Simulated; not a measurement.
## C: dynamical quadrupoles

Aim: the second moment of the charge that a moving atom induces in C. The cell was relaxed beforehand at this level; its volume lies 8.3 % over that of the starting entry.

Calculated with an electronic-structure code; DFT PBEsol, scalar-relativistic, plane waves, norm-conserving pseudopotentials.

The database entry behind the starting cell is an old determination (1942), so it need not match the best structure at ambient conditions.

## 1. Starting point

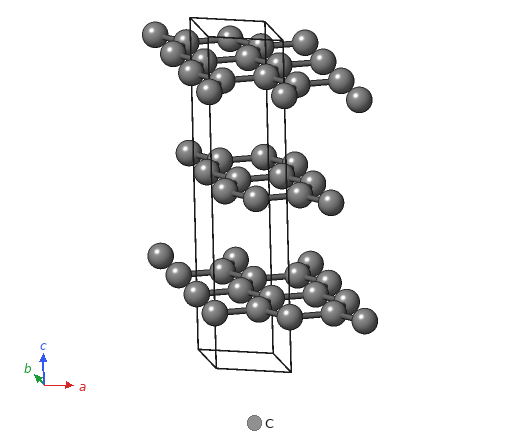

Start, viewed slightly off an axis; carbon grey. 2×3×1 cells are drawn. This picture shows the conventional cell, with its axes. Bonds to atoms that aren't drawn are left out. Some periodic images of atoms are drawn too.

Structure file:

```cif
data_structure
_symmetry_space_group_name_H-M 'R-3m:H'
_symmetry_Int_Tables_number 166
_cell_length_a 2.4620
_cell_length_b 2.4620
_cell_length_c 10.8009
_cell_angle_alpha 90.000
_cell_angle_beta 90.000
_cell_angle_gamma 120.000
_cell_volume 56.70
loop_
_atom_site_label
_atom_site_type_symbol
_atom_site_symmetry_multiplicity
_atom_site_Wyckoff_symbol
_atom_site_fract_x
_atom_site_fract_y
_atom_site_fract_z
_atom_site_occupancy
C1 C 6 c 0.00000 0.00000 0.83336 1
```

## 2. Tight relaxation

The runs that follow take small differences, which need a base closer to rest than an ordinary relaxation gives.

input.yaml

```yaml
crystal:
  lattice:
    - [1.2309849869, 0.7107096928, 3.6002855946]
    - [-1.2309849869, 0.7107096928, 3.6002855946]
    - [0.0, -1.4214188479, 3.6002857007]
  atoms:
    - { symbol: C, position: [0.8333589877, 0.8333589877, 0.8333589877] }
    - { symbol: C, position: [0.1666410123, 0.1666410123, 0.1666410123] }
kpoints:
  mp_grid: { grid: [18, 18, 18] }
hamiltonian:
  xc: pbesol
  pseudopotentials: { kind: nc }
scf:
  occupations: { method: fixed }
output:
  forces: true
  stress: true
  eigenvalues: true
relax:
  adjacent_minimum: "off"
  f_tol: 0.001
  max_steps: 60
  cell: { stress_tol: 0.01 }
```

Launch:

```console
$ dft run input.yaml --threads 4 --pin off --max-ram 9216MiB --backend cpu --events-out ev --progress --plain --runs-dir out
```

Numbers of over 12 decimals in the logs are rounded to 6 here.

What it wrote:

```text
basis.fft_grid_basis auto: the FFT boxes are laid along the combinations [[1, 0, -1], [0, 1, -1], [0, 0, 1]] of the cell's own vectors, 2.462, 2.462 and 3.871 Å long. The dense box has 27×27×45 points. Along the cell's own vectors, as sized, it would have 45×45×45, 2.78 times as many. Of the 12 symmetry operations that the crystal satisfies within crystal.symmetry.tolerance (time reversal apart; of a slab, those that [...]
Engine: dft, x86_64-unknown-linux-gnu
Pseudopotentials: kind: nc
Pseudopotential: C, nc, valence charge 4, recommended cutoff 1115.666836 eV (normal), C.nc.paw (PseudoDojo's, or run here from an input of PseudoDojo's)
Functional definition: PBEsol
  exchange = pbesol_x
  correlation = pbesol_c
Crystal: 2 atoms, lattice volume = 18.899 Å³
Basis set: ecut = 1115.666836 eV, 1633 PW (Γ), FFT grids on a1−a3, a2−a3, a3, exchange–correlation on 54×54×90 points (8 copies of the dense FFT grid, shifted against one another)
Bands: 8, of which v1, the nominal top of the filled ones, is band 4 counted from 1 (3 counted from 0)
Symmetry: 12 space group operations
Space group: R-3m (ITA 166), of the structure as read, at distance tolerance 2.7e-5 Å
k-points: 580 of 5832
Non-local potential: C, projectors of the file, l = 0: 2, l = 1: 2
Initial density: superposition of atomic densities (chi_scale 0.1, normalization cell)
Initial wavefunctions: pseudopotential atomic-orbital guess
Functional: x = pbesol(κ = 0.804, μ = 0.123457), c = pbesol(β = 0.046)
SCF iter   1: F=—  HF=-328.023806 eV  |F-HF|=—  |Δ(HF+E_count)|=         —  Δρ=1.27e-1  dr2=2.66e0  ethr=3.10e-3  ⟨swp⟩=5.6  Hψ=33549  notcnv=0  defer=1057
preconditioner: auto → none  [insulator: Δε(μ)=0.322 eV  Ē_g=19.108 eV  n_scr=2 (ndim 8)  ℏωp=24.2 eV  f_vac=0.000  ε∞_Penn≈2.6]
SCF iter   2: F=—  HF=-326.885612 eV  |F-HF|=—  |Δ(HF+E_count)|=    1.14e0  Δρ=4.41e-2  dr2=2.16e-1  ethr=3.10e-3  ⟨swp⟩=3.0  Hψ=14278  notcnv=0  defer=1081
SCF iter   3: F=—  HF=-326.805106 eV  |F-HF|=—  |Δ(HF+E_count)|=   8.05e-2  Δρ=8.59e-3  dr2=4.14e-3  ethr=2.70e-3  ⟨swp⟩=2.7  Hψ=9983  notcnv=0  defer=1125
SCF iter   4: F=—  HF=-326.804892 eV  |F-HF|=—  |Δ(HF+E_count)|=   2.14e-4  Δρ=3.50e-4  dr2=8.84e-6  ethr=5.17e-5  ⟨swp⟩=2.5  Hψ=8440  notcnv=0  defer=1152
SCF iter   5: F=—  HF=-326.804900 eV  |F-HF|=—  |Δ(HF+E_count)|=   7.60e-6  Δρ=1.03e-4  dr2=5.76e-7  ethr=1.11e-7  ⟨swp⟩=2.7  Hψ=7376  notcnv=0  defer=1113
SCF iter   6: F=-326.804900 eV  HF=-326.804900 eV  |F-HF|=1.74e-8  |Δ(HF+E_count)|=   3.17e-7  Δρ=2.57e-5  dr2=4.12e-8  ethr=1.25e-9  ⟨swp⟩=10.1  Hψ=30185  notcnv=0
SCF 1 converged in 6 iterations: F = -326.804900 eV  dr2 = 4.12e-8
relax step   1: F+E_penalty+E_count = -326.80489983 eV  Δ(F+E_penalty+E_count) = +0.000e0 eV  max|allowed force component| = 2.361e-4 eV/Å  Δτ_max = 0.0000 Å  P = +0.015 GPa  Ω = 18.899 Å³  (6 SCF iters, dr2 threshold 1.00e-7 eV, accepted)
Crystal: 2 atoms, lattice volume = 18.908 Å³
Initial density: handed on by an earlier stage of this run
Initial wavefunctions: those handed on with the density
iter 1 solved again at ethr=1.52e-8 eV; its pass at ethr=3.10e-3 eV (dr2=1.22e-6 eV) is discarded
SCF iter   1: F=—  HF=-326.804893 eV  |F-HF|=—  |Δ(HF+E_count)|=         —  Δρ=6.10e-5  dr2=9.03e-7  ethr=1.52e-8  ⟨swp⟩=2.4  Hψ=35103  notcnv=0
preconditioner: auto → none  [insulator: Δε(μ)=0.436 eV  Ē_g=18.195 eV  n_scr=2 (ndim 8)  ℏωp=24.2 eV  f_vac=0.059  ε∞_Penn≈2.8]
SCF iter   2: F=—  HF=-326.804893 eV  |F-HF|=—  |Δ(HF+E_count)|=   2.67e-7  Δρ=2.40e-5  dr2=8.74e-8  ethr=1.13e-8  ⟨swp⟩=2.3  Hψ=6483  notcnv=0
SCF iter   3: F=—  HF=-326.804893 eV  |F-HF|=—  |Δ(HF+E_count)|=   4.88e-9  Δρ=6.17e-6  dr2=2.48e-9  ethr=1.09e-9  ⟨swp⟩=2.6  Hψ=6867  notcnv=0
SCF iter   4: F=-326.804893 eV  HF=-326.804893 eV  |F-HF|=3.07e-12  |Δ(HF+E_count)|=   1.19e-9  Δρ=1.43e-7  dr2=1.36e-12  ethr=2.77e-11  ⟨swp⟩=6.8  Hψ=28389  notcnv=0
SCF 2 converged in 4 iterations: F = -326.804893 eV  dr2 = 1.36e-12
relax step   2: F+E_penalty+E_count = -326.80489322 eV  Δ(F+E_penalty+E_count) = +6.613e-6 eV  max|allowed force component| = 1.088e-4 eV/Å  Δτ_max = 0.0000 Å  P = +0.012 GPa  Ω = 18.908 Å³  energy of the carried Pulay correction = -8.178e-6 eV  (4 SCF iters, dr2 threshold 2.22e-9 eV, accepted)
Crystal: 2 atoms, lattice volume = 18.943 Å³
Basis set: ecut = 1115.666836 eV, 1639 PW (Γ), FFT grids on a1−a3, a2−a3, a3, exchange–correlation on 54×54×90 points (8 copies of the dense FFT grid, shifted against one another)
iter 1 solved again at ethr=2.49e-7 eV; its pass at ethr=3.10e-3 eV (dr2=1.99e-5 eV) is discarded
SCF iter   1: F=—  HF=-326.804871 eV  |F-HF|=—  |Δ(HF+E_count)|=         —  Δρ=2.37e-4  dr2=1.47e-5  ethr=2.49e-7  ⟨swp⟩=2.4  Hψ=36090  notcnv=0  defer=1122
preconditioner: auto → none  [insulator: Δε(μ)=0.432 eV  Ē_g=18.189 eV  n_scr=2 (ndim 8)  ℏωp=24.1 eV  f_vac=0.065  ε∞_Penn≈2.8]
SCF iter   2: F=—  HF=-326.804866 eV  |F-HF|=—  |Δ(HF+E_count)|=   5.23e-6  Δρ=8.21e-5  dr2=1.23e-6  ethr=1.84e-7  ⟨swp⟩=2.5  Hψ=6755  notcnv=0  defer=29
SCF iter   3: F=—  HF=-326.804866 eV  |F-HF|=—  |Δ(HF+E_count)|=   1.88e-7  Δρ=2.13e-5  dr2=3.05e-8  ethr=1.53e-8  ⟨swp⟩=2.8  Hψ=7035  notcnv=0
SCF iter   4: F=-326.804866 eV  HF=-326.804866 eV  |F-HF|=2.93e-11  |Δ(HF+E_count)|=   1.94e-8  Δρ=5.22e-7  dr2=3.65e-11  ethr=1.71e-11  ⟨swp⟩=6.3  Hψ=32527  notcnv=0
SCF 3 converged in 4 iterations: F = -326.804866 eV  dr2 = 3.65e-11
relax step   3: F+E_penalty+E_count = -326.80486574 eV  Δ(F+E_penalty+E_count) = +2.749e-5 eV  max|allowed force component| = 3.469e-4 eV/Å  Δτ_max = 0.0000 Å  P = -0.008 GPa  Ω = 18.943 Å³  energy of the carried Pulay correction = -3.818e-5 eV  (4 SCF iters, dr2 threshold 1.36e-9 eV, accepted)
[...]
relax step   4: F+E_penalty+E_count = -326.80486579 eV  Δ(F+E_penalty+E_count) = -5.693e-8 eV  max|allowed force component| = 8.335e-5 eV/Å  Δτ_max = 0.0000 Å  P = -0.002 GPa  Ω = 18.943 Å³  energy of the carried Pulay correction = -3.814e-5 eV  (2 SCF iters, dr2 threshold 4.07e-10 eV, accepted)
Initial wavefunctions: pseudopotential atomic-orbital guess (no wavefunctions were taken with the density)
iter 1 solved again at ethr=2.05e-8 eV; its pass at ethr=3.10e-3 eV (dr2=1.64e-6 eV) is discarded
SCF iter   1: F=—  HF=-326.804905 eV  |F-HF|=—  |Δ(HF+E_count)|=         —  Δρ=6.49e-6  dr2=6.51e-10  ethr=2.05e-8  ⟨swp⟩=4.3  Hψ=49726  notcnv=0  defer=1150
SCF iter   2: F=—  HF=-326.804905 eV  |F-HF|=—  |Δ(HF+E_count)|=   2.73e-8  Δρ=3.25e-6  dr2=1.18e-10  ethr=8.14e-12  ⟨swp⟩=3.1  Hψ=8285  notcnv=0  defer=1039
SCF iter   3: F=—  HF=-326.804905 eV  |F-HF|=—  |Δ(HF+E_count)|=   2.93e-9  Δρ=4.27e-7  dr2=1.89e-12  ethr=1.47e-12  ⟨swp⟩=2.0  Hψ=6969  notcnv=0  defer=1039
SCF iter   4: F=-326.804905 eV  HF=-326.804905 eV  |F-HF|=0.00e0  |Δ(HF+E_count)|=  5.72e-11  Δρ=2.60e-8  dr2=1.30e-14  ethr=1.00e-12  ⟨swp⟩=10.1  Hψ=27810  notcnv=0
SCF 5 converged in 4 iterations: F = -326.804905 eV  dr2 = 1.30e-14
relax step   5: F+E_penalty+E_count = -326.80490478 eV  Δ(F+E_penalty+E_count) = -3.898e-5 eV  max|allowed force component| = 9.423e-5 eV/Å  Δτ_max = 0.0000 Å  P = +0.002 GPa  Ω = 18.943 Å³  stress off target by 7.67e-3 GPa  SCF on the basis re-selected at this cell (its energy is not comparable with the rows above)  (4 SCF iters)
basis re-selected at this cell: Δ(F+E_penalty+E_count) = -3.898e-5 eV, ΔP = +0.004 GPa vs the last step (what re-selecting the basis moved, of the pressure what is left beyond the Pulay correction that the steps carried, after the strain that the cell walked since its last selection, with what the two solves' SCF thresholds leave and, on support functions, any second-order correction that the steps lacked; it is no m [...]
SCF converged after 4 iterations
Free energy (F): -326.804905 eV
Harris-Foulkes:  -326.804905 eV  (|F-HF|=0.00e0)
Internal energy: -326.804905 eV  (E = F + TS)
E sigma→0 (E₀):  -326.804905 eV
Fermi energy:    5.975153 eV
--- Per-component energies (eV) ---
  E_band       = -23.620034
  E_kinetic    = 228.045837
  E_local      = -324.262339  (includes V_loc(G=0)·N_el)
  E_nonlocal   = -15.880432
  E_hartree    = 107.964095
  E_xc         = -115.770983
  E_vxc        = -127.451290  (∫ρ·V_xc dr)
  E_ewald      = -206.901084
  E_smearing   = -0.000000  (= −TS)
  E_closure    = 0.000000  (closes the sum)
  Σ components = -326.804905   (vs F -326.804905, Δ=0.00e0)
--- Forces (eV/Å), atoms counted from 1 ---
  atom   1  C     -0.00000000    -0.00000000    -0.00009423
  atom   2  C      0.00000000     0.00000000     0.00009423
  max |Σ_I F_I| component: 0.00e0 eV/Å
--- Stress (GPa, compression-positive) ---
       -0.001103      -0.000000      -0.000000
       -0.000000      -0.001103       0.000000
       -0.000000       0.000000       0.007667
  P = ⅓ Tr σ = 0.0018 GPa (0.018 kbar)
--- Band table (eV; the first three rows and the last of 580) ---
  k-point 0: bands = ["-13.4217", "-0.7796", "3.2140", "3.2140", "9.7552", "14.6230", "14.6230", "17.6278"]
  k-point 1: bands = ["-13.3476", "-0.6995", "2.9151", "3.0552", "9.8603", "14.6641", "14.9417", "17.3690"]
  k-point 2: bands = ["-13.1256", "-0.4602", "2.0933", "2.6335", "10.1754", "14.7135", "15.8388", "16.6371"]
  k-point 579: bands = ["-13.2504", "-2.1462", "3.2057", "3.2057", "14.5955", "14.5955", "14.9440", "17.7450"]
--- Relaxed structure (4 steps of the walk, 4 accepted, 1 SCFs on fresh bases) ---
  F+E_penalty+E_count = -326.80490478 eV   max|allowed force component| = 9.423e-5 eV/Å   (the final SCF, on the basis selected at the relaxed cell)
  cell:  # Å, volume = 18.9432 Å³
    - [1.231000, 0.710718, 3.608672]
    - [-1.231000, 0.710718, 3.608672]
    - [0, -1.421436, 3.608672]
  atoms:
    - { symbol: C, position: [0.833359, 0.833359, 0.833359] }
    - { symbol: C, position: [0.166641, 0.166641, 0.166641] }
```

Elapsed: 54 s, on 4 threads of Intel Xeon at 2.50GHz (Skylake/Cascade Lake), shared host; peak memory 0.65 GiB; 3.3 min of CPU time.

Step by step:

```csv
step,energy less that of the first step (eV),largest force component (eV/Å),pressure (GPa),volume (Å³)
1,0.0000,0.0002,0.02,18.90
2,0.0000,0.0001,0.01,18.91
3,0.0000,0.0003,-0.01,18.94
4,0.0000,0.0001,0.00,18.94
5*,0.0000,0.0001,0.00,18.94
```

Relaxation steps marked * repeat the geometry before them on a plane-wave basis chosen anew for their cell, so energy and pressure can jump there.

The run keeps the 12 symmetry operations that it works with, so distortions that break them were not tested.

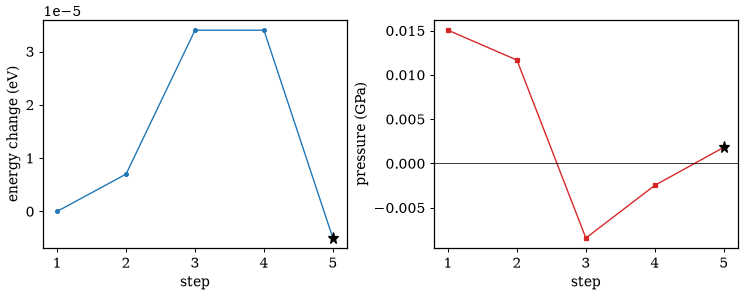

Energy and pressure along the relaxation. Stars mark steps on a basis chosen anew.

```csv
"conventional cell, symmetrised",before,after,change
a (Å),2.462,2.462,+0.0 %
b (Å),2.462,2.462,+0.0 %
c (Å),10.801,10.826,+0.2 %
volume (Å³/atom),9.45,9.47,+0.2 %
```

Final coordinates:

```xyz
2
Lattice="1.2310 0.7107 3.6087 -1.2310 0.7107 3.6087 0.0000 -1.4214 3.6087" Properties=species:S:1:pos:R:3 pbc="T T T"
C     0.0000    0.0000    9.0220
C     0.0000    0.0000    1.8041
```

Numbers from this step:

```yaml
free_energy: -326.8049 eV
pressure: 0.001820 GPa
energy_per_atom: -163.4025 eV
volume_per_atom: 9.472 Å³/atom
vbm_k: 0, 0.3333, -0.3333
cbm_k: 0, 0.3333, -0.3333
gap_on_the_ground_state_mesh: 0.4312 eV
direct_gap_on_the_ground_state_mesh: 0.4312 eV
```

The cell grew by 0.2 % in volume.

## 3. Dynamical quadrupoles

Beyond the dipole, a moving atom induces a quadrupole, which enters the long-range coupling of acoustic modes.

input.yaml, the sections that differ from step 2:

```yaml
crystal:
  lattice:
    - [1.2310001817, 0.7107184659, 3.6086718982]
    - [-1.2310001817, 0.7107184659, 3.6086718982]
    - [0.0, -1.4214363929, 3.6086720043]
  atoms:
    - { symbol: C, position: [0.8333592573, 0.8333592573, 0.8333592573] }
    - { symbol: C, position: [0.1666407427, 0.1666407427, 0.1666407427] }
output:
  eigenvalues: true
phonons:
  method: dfpt
  dielectric: true
  rigid_motions: translations
  dynamical_quadrupoles: true
# kpoints, hamiltonian, scf: as in step 2
# relax: removed
```

What it wrote:

```text
Engine: dft, x86_64-unknown-linux-gnu
Pseudopotentials: kind: nc
Pseudopotential: C, nc, valence charge 4, recommended cutoff 1115.666836 eV (normal), C.nc.paw (PseudoDojo's, or run here from an input of PseudoDojo's)
Functional definition: PBEsol
  exchange = pbesol_x
  correlation = pbesol_c
Crystal: 2 atoms, lattice volume = 18.943 Å³
Basis set: ecut = 1115.666836 eV, 1639 PW (Γ), exchange–correlation on 90×90×90 points (8 copies of the dense FFT grid, shifted against one another)
Bands: 8, of which v1, the nominal top of the filled ones, is band 4 counted from 1 (3 counted from 0)
Symmetry: 12 space group operations
k-points: 1550 of 5832 (irreducible under 2 space group operations, time reversal used)
Non-local potential: C, projectors of the file, l = 0: 2, l = 1: 2
Initial density: superposition of atomic densities (chi_scale 0.1, normalization cell)
Initial wavefunctions: pseudopotential atomic-orbital guess
Functional: x = pbesol(κ = 0.804, μ = 0.123457), c = pbesol(β = 0.046)
SCF iter   1: F=—  HF=-328.024475 eV  |F-HF|=—  |Δ(HF+E_count)|=         —  Δρ=1.27e-1  dr2=2.66e0  ethr=3.10e-3  ⟨swp⟩=5.7  Hψ=89768  notcnv=0  defer=2883
preconditioner: auto → none  [insulator: Δε(μ)=0.317 eV  Ē_g=19.104 eV  n_scr=2 (ndim 8)  ℏωp=24.1 eV  f_vac=0.000  ε∞_Penn≈2.6]
SCF iter   2: F=—  HF=-326.885582 eV  |F-HF|=—  |Δ(HF+E_count)|=    1.14e0  Δρ=4.40e-2  dr2=2.16e-1  ethr=3.10e-3  ⟨swp⟩=3.0  Hψ=38183  notcnv=0  defer=2915
SCF iter   3: F=—  HF=-326.805106 eV  |F-HF|=—  |Δ(HF+E_count)|=   8.05e-2  Δρ=8.58e-3  dr2=4.14e-3  ethr=2.69e-3  ⟨swp⟩=2.7  Hψ=26434  notcnv=0  defer=3017
SCF iter   4: F=—  HF=-326.804893 eV  |F-HF|=—  |Δ(HF+E_count)|=   2.13e-4  Δρ=3.49e-4  dr2=8.78e-6  ethr=5.17e-5  ⟨swp⟩=2.4  Hψ=22691  notcnv=0  defer=3092
SCF iter   5: F=—  HF=-326.804900 eV  |F-HF|=—  |Δ(HF+E_count)|=   7.20e-6  Δρ=1.03e-4  dr2=5.74e-7  ethr=1.10e-7  ⟨swp⟩=2.7  Hψ=19640  notcnv=0  defer=2991
SCF iter   6: F=—  HF=-326.804905 eV  |F-HF|=—  |Δ(HF+E_count)|=   4.40e-6  Δρ=2.54e-5  dr2=4.01e-8  ethr=7.17e-9  ⟨swp⟩=2.5  Hψ=18379  notcnv=0  defer=1414
SCF iter   7: F=—  HF=-326.804905 eV  |F-HF|=—  |Δ(HF+E_count)|=   1.19e-8  Δρ=4.35e-6  dr2=1.10e-9  ethr=5.01e-10  ⟨swp⟩=2.0  Hψ=17082  notcnv=0  defer=1423
SCF iter   8: F=-326.804905 eV  HF=-326.804905 eV  |F-HF|=3.41e-13  |Δ(HF+E_count)|=  2.76e-10  Δρ=1.61e-7  dr2=1.64e-12  ethr=1.25e-12  ⟨swp⟩=10.7  Hψ=82735  notcnv=0
SCF 1 converged in 8 iterations: F = -326.804905 eV  dr2 = 1.64e-12
NSCF: frozen V_eff on 103 k-points
DFPT response loops at Γ: preconditioner auto → none (the input reference at scf.mixing.eps_inf says where Resta's filter doesn't serve); β = 0.50; Broyden in place of MSR1
WARN: field response: the 18×18×18 k-mesh looks too coarse for the field response at k = (0.0556, 0.3889, -0.2778), direct gap 0.435 eV: take ε∞, Z* and everything formed from them as unconverged in the mesh. The response there varies over an interband length of 27.74 Å as this mesh's differences read it, which a coarse mesh reads short; the mesh's real-space period, 44.3 Å, is under 14 times that, 388.4 Å: field_mesh: auto, beside no phonons.dynamical_quadrupoles, solves it inside a basis that this mesh spans and, under method: fd, where it gets none, on a denser mesh; else type a denser kpoints.mp_grid, and compare
phonons.dynamical_quadrupoles, q = [0.0217, 0.0074, 0.0099]: solved on the whole k mesh, with every displacement of the atoms that it solves, because it does not carry the k mesh onto itself
NSCF: frozen V_eff on 11664 k-points
DFPT response loops at q = (0.021667, 0.00737062, 0.00993775) (fractional): preconditioner auto → Resta (q_TF=auto, 2.363 Å⁻¹)  ε∞=16.4 (no band partly filled); β = 1.00, the filter's whole step (`scf.mixing.beta` (0.50) is not read by the response loops at its default; to damp them type it under 1.00, their step now; it binds the ground state too); Broyden in place of MSR1
phonons.dynamical_quadrupoles, q = [0.0433, 0.0147, 0.0199]: solved on the whole k mesh, with every displacement of the atoms that it solves, because it does not carry the k mesh onto itself
NSCF: frozen V_eff on 11664 k-points
DFPT response loops at q = (0.043333, 0.014741, 0.019876) (fractional): preconditioner auto → Resta (q_TF=auto, 2.363 Å⁻¹)  ε∞=47.7 (no band partly filled); β = 1.00, the filter's whole step (`scf.mixing.beta` (0.50) is not read by the response loops at its default; to damp them type it under 1.00, their step now; it binds the ground state too); Broyden in place of MSR1
phonons.dynamical_quadrupoles, q = [0.0867, 0.0295, 0.0398]: solved on the whole k mesh, with every displacement of the atoms that it solves, because it does not carry the k mesh onto itself
NSCF: frozen V_eff on 11664 k-points
DFPT response loops at q = (0.086666, 0.029482, 0.039751) (fractional): preconditioner auto → Resta (q_TF=auto, 2.363 Å⁻¹)  ε∞=12.0 (no band partly filled); β = 1.00, the filter's whole step (`scf.mixing.beta` (0.50) is not read by the response loops at its default; to damp them type it under 1.00, their step now; it binds the ground state too); Broyden in place of MSR1
```

It took 82 min on 4 threads; peak memory 5.9 GiB.

The column dr2 measures how far the density is from self-consistency, as an energy; F and HF (Harris–Foulkes) agree once it is small.

The run was cut off at the time limit after its SCF cycle had converged; no result of it is taken.

The program's message: “Warning: RAYON_NUM_THREADS=4 ignore”

(Continued in part 2 of 2.)

[Launcher and loader lines and one remark on files are left out of these logs.]

[Logs are printed without paths, hosts, clocks, repeated set-up lines and the standing remarks that a program may print on its own settings, such as how far it seeks lower states.]

[Hosts, paths, dates, database ids (printed as entryN), source tags and the programs' standing remarks are cut or masked in the printed files.]
